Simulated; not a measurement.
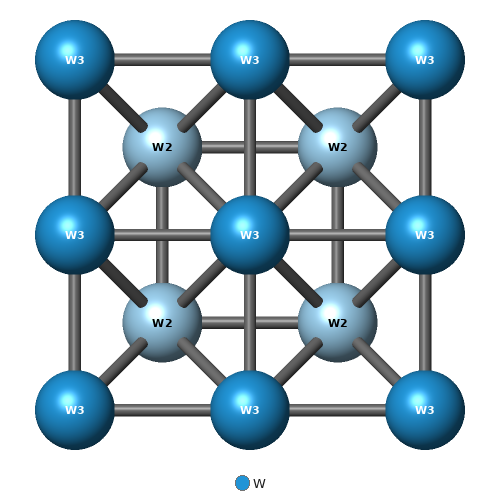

The system is N on a W(100) slab cut from the Fm-3m phase, its upper half relaxed before the scan (3 atoms of substrate and one adsorbate in a 1 × 1 cell); the picture shows it without the atoms that are moved over the map. 
- N is moved over the surface cell; relaxed at each place: the height of the adsorbate's atoms; substrate rigid; the origin of the map has the adsorbate above W3.
- Places are given modulo a cell vector. The map is drawn in real space over the plane of the surface.
- The grid has 6 × 6 points; 10 points were computed and 26 follow by symmetry.
- Energies: eV, counted from the lowest grid point.
- With one adsorbate in each 1 × 1 cell, its nearest image is 2.8 Å away, so neighbouring adsorbates interact.
- Theory: DFT LDA, scalar-relativistic, plane waves, PAW. Settings: cutoff 420 eV, k-mesh 9×9×1, gaussian smearing 0.1 eV, no spin polarisation.

Range: position of N4 along the first surface vector from 0.000 to 0.833; position of N4 along the second surface vector from 0.000 to 0.833.

What landscape does the calculation give?

Answer. The lowest grid point is at a fourfold hollow over a second-layer W atom, (3/6, 3/6) of the cell vectors. There is a further well near a bridge site between two W atoms, (0/6, 3/6) of the cell vectors (1.90 eV above the lowest at that grid point). The highest grid point, the top site over a surface W atom, (0/6, 0/6) of the cell vectors, lies 3.33 eV above the lowest. On the interpolated surface the easiest way out of the lowest well to the well at a bridge site between two W atoms, (0/6, 3/6) of the cell vectors passes a barrier of about 2 eV. At the lowest point the adsorbate has 4 W at 2.03 Å as nearest neighbours, at the highest 1 W at 1.70 Å. Its relaxed height above the top atom is 0.39 Å at the lowest and 1.70 Å at the highest point.

```csv
"second ↓, first →",0/6,1/6,2/6,3/6,4/6,5/6
5/6,3.15,2.98,2.61,1.98,2.61,2.98
4/6,2.67,2.61,2.45,1.38,2.45,2.61
3/6,1.90,1.98,1.38,0.00,1.38,1.98
2/6,2.67,2.61,2.45,1.38,2.45,2.61
1/6,3.15,2.98,2.61,1.98,2.61,2.98
0/6,3.33,3.15,2.67,1.90,2.67,3.15
```

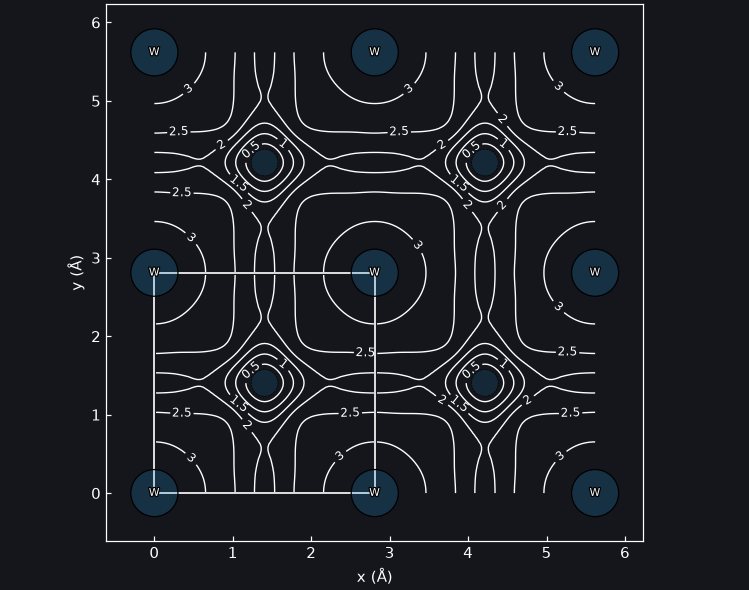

The picture shows contour lines labelled in eV, labelled circles for the atoms of the top layer and small ones for the second layer, the outline of one cell of the 2 × 2 shown. Between grid points the surface is interpolated.

Each point was launched as `dft run input.yaml --threads 1 --pin off --max-ram 3072MiB --backend cpu --events-out ev --progress --plain --runs-dir out`. The whole map (10 points run) took 10 min on 1 thread of Arm Neoverse V1 (shared host).

PAW datasets: the set soft_1.
